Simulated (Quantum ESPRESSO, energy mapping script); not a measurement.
**MnS (Browneite): energy mapping under PBE+U (2 eV), QE, GBRV**

Aim: the exchange couplings of MnS (Browneite) from the energies of a few collinear orders, and the ordering temperature that they give.

Method: PBE with U = 2 eV on Mn d, ortho-atomic projectors; plane waves, U on orthogonalised atomic orbitals unless named otherwise, collinear spin, no spin–orbit coupling, in Quantum ESPRESSO 7.5.

## 1. The structure

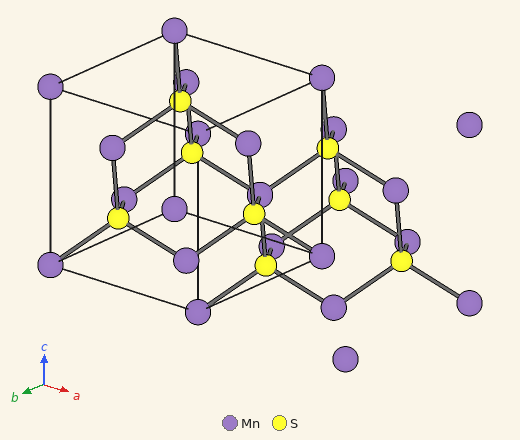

The starting structure, seen from a free direction (manganese light purple, sulfur yellow). 2×1×1 cells are drawn. This picture shows the conventional cell, with its axes. Bonds to atoms that aren't drawn are left out. Some periodic images of atoms are drawn too.

Structure file:

```cif
data_structure
_symmetry_space_group_name_H-M 'F-43m'
_symmetry_Int_Tables_number 216
_cell_length_a 5.6000
_cell_length_b 5.6000
_cell_length_c 5.6000
_cell_angle_alpha 90.000
_cell_angle_beta 90.000
_cell_angle_gamma 90.000
_cell_volume 175.62
loop_
_atom_site_label
_atom_site_type_symbol
_atom_site_symmetry_multiplicity
_atom_site_Wyckoff_symbol
_atom_site_fract_x
_atom_site_fract_y
_atom_site_fract_z
_atom_site_occupancy
Mn1 Mn 4 a 0.00000 0.00000 0.00000 1
S1 S 4 d 0.25000 0.25000 0.75000 1
```

The U corrects the self-interaction that lets semilocal functionals spread d and f electrons too far. Its value here is typed, not computed. These runs use Quantum ESPRESSO.

## 2. Probe run

One run in the crystal's own cell, under PBE with U = 3 eV on Mn d, ortho-atomic projectors, Quantum ESPRESSO with GBRV potentials, shows which elements keep a moment. Transition or f elements with 0.3 μB or more enter the spin model; moments induced on other atoms do not.

pw.in reads:

```
&control
  calculation = 'scf'
  prefix = 'pw'
  outdir = './tmp/'
  pseudo_dir = './pseudo/'
  verbosity = 'low'
/
&system
  ibrav = 0
  nat = 2
  ntyp = 2
  ecutwfc = 45
  ecutrho = 360
  nbnd = 21
  occupations = 'smearing'
  smearing = 'fd'
  degauss = 0.00367493
  nspin = 2
  starting_magnetization(1) = 0.3000
/
&electrons
  conv_thr = 5.0e-09
  electron_maxstep = 120
  mixing_beta = 0.3
  mixing_mode = 'plain'
/
ATOMIC_SPECIES
  Mn 54.9380 Mn.upf
  S 32.0600 S.upf
CELL_PARAMETERS angstrom
  0.00000000 2.80000000 2.80000000
  2.80000000 0.00000000 2.80000000
  2.80000000 2.80000000 0.00000000
ATOMIC_POSITIONS crystal
  Mn 0.00000000 0.00000000 0.00000000
  S 0.25000000 0.25000000 0.25000000
K_POINTS automatic
  7 7 7 0 0 0
HUBBARD {ortho-atomic}
U Mn-3d 3
```

Run with:

```sh
> OMP_NUM_THREADS=1 mpirun -n 4 pw.x -nk 4 -in pw.in > pw.out
```

Output:

```text
Program PWSCF v.7.5 starts
[...]
unit-cell volume          =     296.2789 (a.u.)^3
     number of atoms/cell      =            2
[...]
number of electrons       =        21.00
     number of Kohn-Sham states=           21
     kinetic-energy cutoff     =      45.0000  Ry
     charge density cutoff     =     360.0000  Ry
     scf convergence threshold =      5.0E-09
[...]
Exchange-correlation=  SLA  PW   PBX  PBC
[...]
Hubbard projectors: ortho-atomic
     Hubbard parameters of DFT+U (Dudarev formulation) in eV:
[...]
atomic species   magnetization
[...]
24 Sym. Ops. (no inversion) found
[...]
number of k points=    20  Fermi-Dirac smearing, width (Ry)=  0.0037
[...]
Number of occupied Hubbard levels =    5.0000
     Atomic wfc used for Hubbard projectors are orthogonalized
[...]
iteration #  1     ecut=    45.00 Ry     beta= 0.30
[...]
Number of occupied Hubbard levels =    4.9599
     total energy              =    -235.22588438 Ry
     estimated scf accuracy    <       0.55109354 Ry
     total magnetization       =     5.00 Bohr mag/cell
     absolute magnetization    =     5.00 Bohr mag/cell
     iteration #  2     ecut=    45.00 Ry     beta= 0.30
[...]
total energy              =    -235.33084203 Ry
     estimated scf accuracy    <       0.02070044 Ry
     total magnetization       =     5.00 Bohr mag/cell
     absolute magnetization    =     5.00 Bohr mag/cell
     iteration #  3     ecut=    45.00 Ry     beta= 0.30
[...]
total energy              =    -235.33784414 Ry
     estimated scf accuracy    <       0.00990411 Ry
     total magnetization       =     5.00 Bohr mag/cell
     absolute magnetization    =     5.00 Bohr mag/cell
[...]
total energy              =    -235.33873682 Ry
[...]
iteration #  9     ecut=    45.00 Ry     beta= 0.30
[...]
total energy              =    -235.33873694 Ry
     estimated scf accuracy    <       0.00000002 Ry
     total magnetization       =     5.00 Bohr mag/cell
     absolute magnetization    =     5.00 Bohr mag/cell
     iteration # 10     ecut=    45.00 Ry     beta= 0.30
[...]
Magnetic moment per site  (integrated on atomic sphere of radius R)
     atom   1 (R=0.253)  charge= 12.9127  magn=  4.3311
     atom   2 (R=0.253)  charge=  4.2464  magn=  0.0680
     End of self-consistent calculation
     =================== HUBBARD OCCUPATIONS ===================
[...]
Number of occupied Hubbard levels =    5.2430
 ------ SPIN UP ------------
          k = 0.0000 0.0000 0.0000 (  1459 PWs)   bands (ev):
   -74.9142 -43.6429 -43.6429 -43.6429  -6.3094   1.4366   1.4366   1.4366
     2.5526   2.5526   7.2637   7.2637   7.2637   8.4314  13.2521  13.2521
[...]
k = 0.1010 0.1010-0.1010 (  1492 PWs)   bands (ev):
   -74.9142 -43.6437 -43.6431 -43.6431  -6.1987   1.3932   1.4897   1.4897
[...]
k = 0.2020 0.2020-0.2020 (  1507 PWs)   bands (ev):
[...]
k = 0.3030 0.3030-0.3030 (  1495 PWs)   bands (ev):
[...]
k = 0.2020-0.0000 0.0000 (  1499 PWs)   bands (ev):
[...]
k =-0.2020-0.4041 0.4041 (  1507 PWs)   bands (ev):
[...]
k =-0.1010-0.3030 0.3030 (  1511 PWs)   bands (ev):
[...]
k =-0.0000-0.2020 0.2020 (  1498 PWs)   bands (ev):
[...]
k = 0.4041-0.0000 0.0000 (  1495 PWs)   bands (ev):
[...]
k = 0.0000-0.4041 0.4041 (  1516 PWs)   bands (ev):
[...]
k = 0.4041 0.2020 0.0000 (  1506 PWs)   bands (ev):
[...]
------ SPIN DOWN ----------
          k = 0.0000 0.0000 0.0000 (  1459 PWs)   bands (ev):
[...]
k = 0.4041 0.2020-0.2020 (  1503 PWs)   bands (ev):
[...]
k = 0.5051 0.1010-0.1010 (  1506 PWs)   bands (ev):
[...]
k = 0.6061-0.0000 0.0000 (  1524 PWs)   bands (ev):
[...]
k = 0.4041 0.2020 0.0000 (  1506 PWs)   bands (ev):
[...]
k =-0.2020-0.4041 0.6061 (  1525 PWs)   bands (ev):
[...]
k =-0.1010-0.5051 0.7071 (  1515 PWs)   bands (ev):
[...]
17.0957  18.8032  20.5435  20.9016  21.6146
          k = 0.0000-0.4041 0.6061 (  1513 PWs)   bands (ev):
   -69.8302 -38.6741 -38.6730 -38.6718  -5.1717   3.0885   3.3430   4.2123
     8.4815   9.2886   9.8569  10.2033  10.5969  13.4498  14.3768  15.3635
    16.0591  18.9390  19.8202  21.6164  22.0027
     the Fermi energy is     7.7420 ev
!    total energy              =    -235.33873703 Ry
     estimated scf accuracy    <          4.4E-09 Ry
     smearing contrib. (-TS)   =      -0.00000006 Ry
     internal energy E=F+TS    =    -235.33873697 Ry
     The total energy is F=E-TS. E is the sum of the following terms:
     one-electron contribution =    -157.80278900 Ry
     hartree contribution      =      84.36776286 Ry
     xc contribution           =     -35.21984017 Ry
     ewald contribution        =    -126.71880431 Ry
     Hubbard energy            =       0.03493365 Ry
     total magnetization       =     5.00 Bohr mag/cell
     absolute magnetization    =     5.00 Bohr mag/cell
     convergence has been achieved in  10 iterations
=------------------------------------------------------------------------------=
   JOB DONE.
=------------------------------------------------------------------------------=
```

Elapsed: 7.2 s, on 4 MPI ranks of Arm Neoverse V1, shared host; peak memory 0.39 GiB; 28 s of CPU time.

Spin moment in the sphere by atom:

```
atom  spin moment in the sphere (μB)
 Mn1                            4.33
  S2                            0.07
```

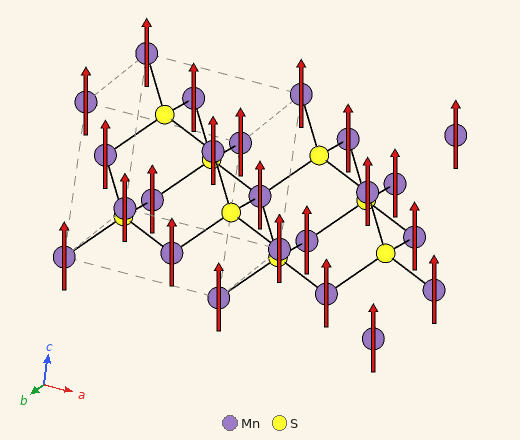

Spin moment in the sphere as arrows, the longest 4.33 μB. Up and down stand for the sign. Arrows give size and sign along the axis of quantisation, drawn up and down the page. Bonds to atoms that aren't drawn are left out. 2×1×1 conventional cells are drawn. Some periodic images of atoms are drawn too.

The run ends ferromagnetic; Mn carries the moments.

## 3. Parallel start in cell A (4 atoms)

Each cell gets its own parallel run on the same mesh, so that most of the mesh error cancels in the differences.

The potential files are GBRV's for PBE; pw.x takes the functional from them.

pw.in reads:

```
&control
  calculation = 'scf'
  prefix = 'pw'
  outdir = './tmp/'
  pseudo_dir = './pseudo/'
  verbosity = 'low'
/
&system
  ibrav = 0
  nat = 4
  ntyp = 2
  ecutwfc = 45
  ecutrho = 360
  nbnd = 38
  occupations = 'smearing'
  smearing = 'fd'
  degauss = 0.00367493
  nspin = 2
  starting_magnetization(1) = 0.3000
/
&electrons
  conv_thr = 1.0e-08
  electron_maxstep = 120
  mixing_beta = 0.3
  mixing_mode = 'plain'
/
ATOMIC_SPECIES
  Mn 54.9380 Mn.upf
  S 32.0600 S.upf
CELL_PARAMETERS angstrom
  0.00000000 -2.80000000 -2.80000000
  0.00000000 2.80000000 -2.80000000
  5.60000000 0.00000000 0.00000000
ATOMIC_POSITIONS crystal
  Mn 0.50000000 0.50000000 0.50000000
  Mn 0.00000000 0.00000000 0.00000000
  S 0.00000000 0.50000000 0.75000000
  S 0.50000000 0.00000000 0.25000000
K_POINTS automatic
  5 5 4 0 0 0
HUBBARD {ortho-atomic}
U Mn-3d 2
```

Output:

```text
[banner, memory and clock lines left out]
Program PWSCF v.7.5 starts
[...]
unit-cell volume          =     592.5578 (a.u.)^3
     number of atoms/cell      =            4
[...]
number of electrons       =        42.00
     number of Kohn-Sham states=           38
     kinetic-energy cutoff     =      45.0000  Ry
     charge density cutoff     =     360.0000  Ry
     scf convergence threshold =      1.0E-08
[...]
Exchange-correlation=  SLA  PW   PBX  PBC
[...]
Hubbard projectors: ortho-atomic
     Hubbard parameters of DFT+U (Dudarev formulation) in eV:
[...]
atomic species   magnetization
[...]
8 Sym. Ops. (no inversion) found
[...]
number of k points=    18  Fermi-Dirac smearing, width (Ry)=  0.0037
[...]
Number of occupied Hubbard levels =   10.0000
     Atomic wfc used for Hubbard projectors are orthogonalized
[...]
iteration #  1     ecut=    45.00 Ry     beta= 0.30
[...]
Number of occupied Hubbard levels =    9.8998
     total energy              =    -470.45774413 Ry
     estimated scf accuracy    <       1.13868805 Ry
     total magnetization       =     9.96 Bohr mag/cell
     absolute magnetization    =     9.96 Bohr mag/cell
     iteration #  2     ecut=    45.00 Ry     beta= 0.30
[...]
total energy              =    -470.68603997 Ry
     estimated scf accuracy    <       0.03930644 Ry
     total magnetization       =    10.00 Bohr mag/cell
     absolute magnetization    =    10.00 Bohr mag/cell
     iteration #  3     ecut=    45.00 Ry     beta= 0.30
[...]
total energy              =    -470.69980814 Ry
     estimated scf accuracy    <       0.01993269 Ry
     total magnetization       =    10.00 Bohr mag/cell
     absolute magnetization    =    10.00 Bohr mag/cell
     iteration #  4     ecut=    45.00 Ry     beta= 0.30
[...]
total energy              =    -470.70181333 Ry
     estimated scf accuracy    <       0.00388437 Ry
     total magnetization       =    10.00 Bohr mag/cell
     absolute magnetization    =    10.00 Bohr mag/cell
     iteration #  5     ecut=    45.00 Ry     beta= 0.30
[...]
total energy              =    -470.70152820 Ry
     estimated scf accuracy    <       0.00130827 Ry
     total magnetization       =    10.00 Bohr mag/cell
     absolute magnetization    =    10.00 Bohr mag/cell
     iteration #  6     ecut=    45.00 Ry     beta= 0.30
[...]
total energy              =    -470.70179516 Ry
     estimated scf accuracy    <       0.00001813 Ry
     total magnetization       =    10.00 Bohr mag/cell
     absolute magnetization    =    10.00 Bohr mag/cell
     iteration #  7     ecut=    45.00 Ry     beta= 0.30
[...]
total energy              =    -470.70180477 Ry
     estimated scf accuracy    <       0.00002520 Ry
     total magnetization       =    10.00 Bohr mag/cell
     absolute magnetization    =    10.00 Bohr mag/cell
     iteration #  8     ecut=    45.00 Ry     beta= 0.30
[...]
total energy              =    -470.70181027 Ry
     estimated scf accuracy    <       0.00000024 Ry
     total magnetization       =    10.00 Bohr mag/cell
     absolute magnetization    =    10.00 Bohr mag/cell
     iteration #  9     ecut=    45.00 Ry     beta= 0.30
[...]
total energy              =    -470.70181060 Ry
     estimated scf accuracy    <       0.00000016 Ry
     total magnetization       =    10.00 Bohr mag/cell
     absolute magnetization    =    10.00 Bohr mag/cell
     iteration # 10     ecut=    45.00 Ry     beta= 0.30
[...]
total energy              =    -470.70181069 Ry
     estimated scf accuracy    <       0.00000003 Ry
     total magnetization       =    10.00 Bohr mag/cell
     absolute magnetization    =    10.00 Bohr mag/cell
     iteration # 11     ecut=    45.00 Ry     beta= 0.30
[...]
Magnetic moment per site  (integrated on atomic sphere of radius R)
     atom   1 (R=0.253)  charge= 12.9209  magn=  4.2941
     atom   2 (R=0.253)  charge= 12.9215  magn=  4.2944
     atom   3 (R=0.253)  charge=  4.2401  magn=  0.0897
     atom   4 (R=0.253)  charge=  4.2401  magn=  0.0897
     End of self-consistent calculation
     =================== HUBBARD OCCUPATIONS ===================
     ------------------------ ATOM    1 ------------------------
     Tr[ns(  1)] (up, down, total) =   4.94649  0.32341  5.26989
     Atomic magnetic moment for atom   1 =   4.62308
     SPIN  1
     eigenvalues:
       0.986  0.986  0.986  0.995  0.995
     eigenvectors (columns):
      -0.000 -0.000  0.000  0.500 -0.866
       0.000 -0.264  0.965 -0.000  0.000
       1.000  0.000 -0.000 -0.000 -0.000
      -0.000  0.000 -0.000 -0.866 -0.500
      -0.000  0.965  0.264  0.000  0.000
     occupation matrix ns (before diag.):
       0.995 -0.000  0.000  0.000  0.000
      -0.000  0.986 -0.000  0.000  0.000
       0.000 -0.000  0.986  0.000  0.000
       0.000  0.000  0.000  0.995 -0.000
[...]
SPIN  2
     eigenvalues:
[...]
eigenvectors (columns):
[...]
occupation matrix ns (before diag.):
[...]
------------------------ ATOM    2 ------------------------
     Tr[ns(  2)] (up, down, total) =   4.94649  0.32340  5.26989
     Atomic magnetic moment for atom   2 =   4.62308
     SPIN  1
     eigenvalues:
[...]
eigenvectors (columns):
[...]
occupation matrix ns (before diag.):
[...]
SPIN  2
     eigenvalues:
[...]
eigenvectors (columns):
[...]
occupation matrix ns (before diag.):
       0.028 -0.000 -0.000  0.000  0.000
      -0.000  0.089 -0.000  0.000  0.000
      -0.000 -0.000  0.089  0.000  0.000
       0.000  0.000  0.000  0.028 -0.000
       0.000  0.000  0.000 -0.000  0.089
     Number of occupied Hubbard levels =   10.5398
 ------ SPIN UP ------------
          k = 0.0000 0.0000 0.0000 (  2983 PWs)   bands (ev):
   -74.8247 -74.8245 -43.5589 -43.5569 -43.5569 -43.5556 -43.5555 -43.5555
    -6.3510  -5.4872   1.2926   1.8434   1.8434   1.8437   2.6168   2.6168
     3.1163   3.1165   3.2495   3.3197   3.9354   4.8382   4.8382   7.3813
     7.3813   7.3817   8.4185  10.1034  11.7307  13.2483  13.2483  13.2490
    16.5917  18.0025  18.0029  18.1437  18.1437  18.8605
          k = 0.1768 0.0000 0.0000 (  3015 PWs)   bands (ev):
   -74.8247 -74.8246 -43.5584 -43.5567 -43.5567 -43.5562 -43.5558 -43.5558
    -6.2341  -5.6237   1.3385   1.7295   1.9161   1.9161   2.4354   2.4354
     3.0204   3.0652   3.1456   3.2894   4.5769   5.2243   5.2243   6.5747
     6.9699   6.9699   9.4850  10.2906  11.8546  12.6926  13.7643  13.7643
    15.7024  16.3561  16.7498  16.7498  18.0977  18.6935
          k =-0.3536 0.0000-0.0000 (  2982 PWs)   bands (ev):
   -74.8247 -74.8246 -43.5573 -43.5573 -43.5562 -43.5562 -43.5562 -43.5562
    -5.9388  -5.9388   1.4992   1.4992   2.1300   2.1300   2.1300   2.1300
[...]
15.0435  15.0435  15.0435  15.0435  18.3617  18.3617
          k = 0.0000 0.1414-0.1414 (  2996 PWs)   bands (ev):
[...]
15.7509  16.3244  16.7879  17.0964  17.4959  19.0808
          k = 0.1768 0.1414-0.1414 (  3014 PWs)   bands (ev):
[...]
14.5535  15.5798  16.9277  17.3100  17.4953  18.5323
          k =-0.3536 0.1414-0.1414 (  3008 PWs)   bands (ev):
[...]
14.5143  14.5143  16.6661  16.6662  18.5071  18.5071
          k = 0.0000 0.2828-0.2828 (  3028 PWs)   bands (ev):
[...]
14.4231  14.8932  16.3938  17.5228  17.7544  18.8845
          k = 0.1768 0.2828-0.2828 (  3010 PWs)   bands (ev):
[...]
14.3385  14.7887  17.3763  18.1126  18.2896  18.5322
          k =-0.3536 0.2828-0.2828 (  3004 PWs)   bands (ev):
[...]
14.3359  14.3359  18.1567  18.1567  18.8044  18.8044
          k = 0.0000 0.0000-0.2828 (  3009 PWs)   bands (ev):
[...]
14.5401  14.9434  15.3543  18.2399  18.5335  20.1335
          k = 0.1768 0.0000-0.2828 (  3025 PWs)   bands (ev):
[...]
k =-0.3536 0.0000-0.2828 (  3034 PWs)   bands (ev):
[...]
k = 0.0000 0.1414-0.4243 (  3027 PWs)   bands (ev):
[...]
k = 0.1768 0.1414-0.4243 (  3028 PWs)   bands (ev):
[...]
k =-0.3536 0.1414-0.4243 (  3016 PWs)   bands (ev):
[...]
k = 0.0000 0.0000-0.5657 (  3048 PWs)   bands (ev):
[...]
k = 0.1768 0.0000-0.5657 (  3029 PWs)   bands (ev):
[...]
k =-0.3536 0.0000-0.5657 (  3028 PWs)   bands (ev):
[...]
------ SPIN DOWN ----------
          k = 0.0000 0.0000 0.0000 (  2983 PWs)   bands (ev):
[...]
k = 0.1768 0.0000 0.0000 (  3015 PWs)   bands (ev):
[...]
k =-0.3536 0.0000-0.0000 (  2982 PWs)   bands (ev):
[...]
k =-0.3536 0.1414-0.1414 (  3008 PWs)   bands (ev):
[...]
k =-0.3536 0.2828-0.2828 (  3004 PWs)   bands (ev):
[...]
k = 0.1768 0.0000-0.2828 (  3025 PWs)   bands (ev):
[...]
k =-0.3536 0.0000-0.2828 (  3034 PWs)   bands (ev):
[...]
k = 0.0000 0.1414-0.4243 (  3027 PWs)   bands (ev):
[...]
k = 0.1768 0.1414-0.4243 (  3028 PWs)   bands (ev):
[...]
15.8598  16.2543  18.0431  18.3987  19.6684  19.6979
          k =-0.3536 0.1414-0.4243 (  3016 PWs)   bands (ev):
[...]
15.7308  15.7308  18.6739  18.6740  19.5914  19.5915
          k = 0.0000 0.0000-0.5657 (  3048 PWs)   bands (ev):
[...]
17.3270  18.1049  18.1050  19.0582  19.5077  20.3145
          k = 0.1768 0.0000-0.5657 (  3029 PWs)   bands (ev):
[...]
9.9918  10.0983  12.6787  12.7585  13.8630  14.1176  15.5199  16.3779
    16.8703  17.3262  18.1859  18.3126  19.7079  20.3026
          k =-0.3536 0.0000-0.5657 (  3028 PWs)   bands (ev):
   -69.7889 -69.7889 -38.6340 -38.6340 -38.6329 -38.6329 -38.6317 -38.6317
    -5.2313  -5.2313   3.0527   3.0528   3.3337   3.3337   4.2222   4.2222
     8.2816   8.2816   8.9040   8.9041   9.4565   9.4565   9.8360   9.8360
    10.2589  10.2589  13.5909  13.5909  14.1131  14.1131  14.8876  14.8876
    16.3701  16.3702  18.6218  18.6219  19.5926  19.5926
     the Fermi energy is     7.6800 ev
!    total energy              =    -470.70181078 Ry
     estimated scf accuracy    <          2.1E-09 Ry
     smearing contrib. (-TS)   =      -0.00000480 Ry
     internal energy E=F+TS    =    -470.70180598 Ry
     The total energy is F=E-TS. E is the sum of the following terms:
     one-electron contribution =    -315.72380327 Ry
     hartree contribution      =     168.83467324 Ry
     xc contribution           =     -70.42663651 Ry
     ewald contribution        =    -253.43760863 Ry
     Hubbard energy            =       0.05156919 Ry
     total magnetization       =    10.00 Bohr mag/cell
     absolute magnetization    =    10.00 Bohr mag/cell
     convergence has been achieved in  11 iterations
```

Elapsed: 22 s, on 4 MPI ranks; peak memory 0.62 GiB.

Spin moment in the sphere by atom:

```csv
atom,spin moment in the sphere (μB)
Mn1,4.29
Mn2,4.29
S3,0.09
S4,0.09
```

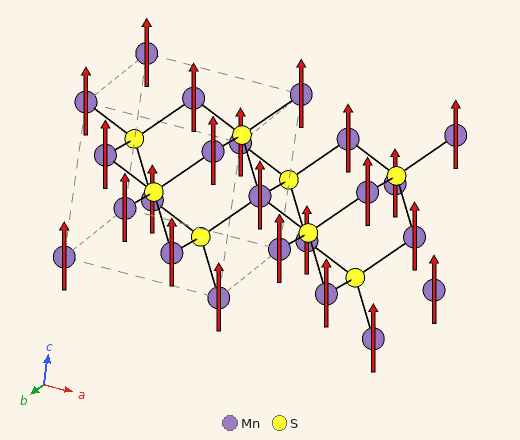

Spin moment in the sphere as arrows, the longest 4.29 μB. Up and down stand for the sign. Arrows give size and sign along the axis of quantisation, drawn up and down the page. Bonds to atoms that aren't drawn are left out. 2×1×1 conventional cells are drawn. Some periodic images of atoms are drawn too.

The run ends ferromagnetic.

[end of part 1 of 2]

[Logs and program files are shortened in this print: banners, set-up blocks, solver, clock and traceback lines can be left out without a mark of their own.]

[Logs are printed without paths, hosts, clocks, repeated set-up lines and the standing remarks that a program may print on its own settings, such as how far it seeks lower states.]

[Hosts, paths, dates, database ids (printed as entryN), source tags and the programs' standing remarks are cut or masked in the printed files.]

[Where a cell is said to come from a database of computed structures, the database is the Materials Project.]
